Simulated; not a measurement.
CH₆AlNSi (charge −3): single-point calculation

- system: CH₆AlNSi, charge −3, multiplicity 2
- method: UKS r2SCANh-d4/6-31G*

Some settings of this run were made unusual or wrong on purpose. The geometry comes from this level: PBE0-D4/def2-TZVP.

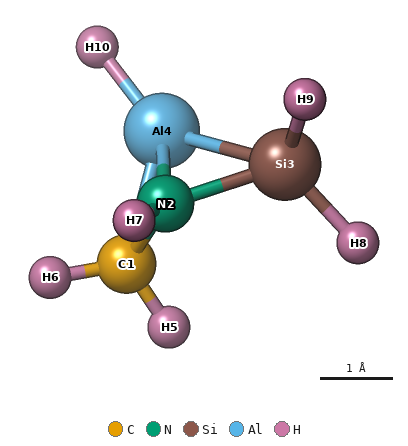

**Figure 1.** The structure as given in the input (ball-and-stick view, seen at a tilt; atoms are numbered from 1 in the order of the input). Sticks mark near contacts.

Input file:
```yaml
crystal:
  periodic: [false, false, false]
  atoms:
    - {symbol: C, position_ang: [-0.826689, 0.822478, -0.648946]}
    - {symbol: N, position_ang: [0.161282, 0.500579, 0.404506]}
    - {symbol: Si, position_ang: [0.262844, -1.189753, 0.902194]}
    - {symbol: Al, position_ang: [0.608820, -0.438357, -1.308656]}
    - {symbol: H, position_ang: [-1.852993, 0.488693, -0.464410]}
    - {symbol: H, position_ang: [-0.730441, 1.865535, -0.959511]}
    - {symbol: H, position_ang: [0.305298, 1.303625, 1.057453]}
    - {symbol: H, position_ang: [-0.981999, -1.735608, 1.521605]}
    - {symbol: H, position_ang: [1.378696, -1.292041, 1.854278]}
    - {symbol: H, position_ang: [1.746048, -0.221306, -2.353762]}
basis:
  gaussian: {orbitals: "6-31G*", fitting: {mean_field: cc-pVTZ-jkfit}}
total_charge: -3
magnetization: {spin_polarized: true, initial_magnetization: 1}
hamiltonian: {xc: {name: r2SCANh}, dispersion: d4}
```

Run on 2 threads of Arm Neoverse V2, 23 GiB of memory available, shared host.

Launched with:
```bash
dft run in.yaml --threads 2 --pin off --events-out ev --progress --plain --max-ram 4352MiB
```

Log:
```
Functional definition: r2SCANh
  name "r2SCANh"
  cite "Bursch, Neugebauer, Ehlert & Grimme, J. Chem. Phys. 156, 134105 (2022) doi:10.1063/5.0086040"
  cite "Furness, Kaplan, Ning, Perdew & Sun, J. Phys. Chem. Lett. 11, 8208 (2020) doi:10.1021/acs.jpclett.0c02405"
  cite "Furness, Kaplan, Ning, Perdew & Sun, J. Phys. Chem. Lett. 11, 9248 (2020) doi:10.1021/acs.jpclett.0c03077"
  parent r2scan
  parameter a = 0.1
  parameter k0 = 0.174
  parameter k1 = 0.065
  parameter a1 = 4.9479
  exchange = (1 - a)*r2scan_x(k0 = k0, k1 = k1, a1 = a1) + a*exact_x
  correlation = r2scan_c
580 factors; integrals over basis functions are off by at most 1.3e-1 eV
mean field evaluation 1: about -17027.9577 eV, gradient 8.0e1 eV
mean field evaluation 2: about -16792.1988 eV, gradient 2.1e2 eV
mean field evaluation 4: about -17072.7197 eV, gradient 2.3e1 eV
mean field evaluation 8: about -17076.4765 eV, gradient 7.5e-1 eV
mean field evaluation 16: about -17076.5632 eV, gradient 7.0e-1 eV
mean field evaluation 32: about -17076.3240 eV, gradient 3.8e0 eV
mean field evaluation 64: about -17076.5248 eV, gradient 4.9e-1 eV
mean field evaluation 96: about -17076.3198 eV, gradient 2.6e0 eV
mean field -17076.58022300 eV, -627.5527482733 hartree, gradient 1.0e-5 eV, S^2 1.392693; 11 other end points of the search recorded, 0 dependent functions left out
reference -17076.58023868 eV, -627.5527488497 hartree; 25, 24 occupied and 55, 56 virtual orbitals, 580 factors
Total energy: -17076.70513740 eV, -627.5573387929 hartree
```

What the run reported:

```json
{"quantity": "outcome", "value": "converged"}
{"quantity": "total energy", "value": "−17076.7051 eV"}
{"quantity": "mean-field energy", "value": "−17076.5802 eV"}
{"quantity": "dispersion energy", "value": "−0.1249 eV"}
{"quantity": "⟨S²⟩", "value": "1.393"}
{"quantity": "SCF solution under orbital rotations", "value": "stable"}
{"quantity": "wall time", "value": "23 s (CPU time 45 s)"}
{"quantity": "peak memory", "value": "0.29 GiB"}
```

What went wrong:

A setting was made wrong on purpose: charge. The run converged all the same; its numbers are those of the faulty input and shouldn't be used. ⟨S²⟩ is 1.39 against 0.75 for a pure state: the solution is spin-contaminated.
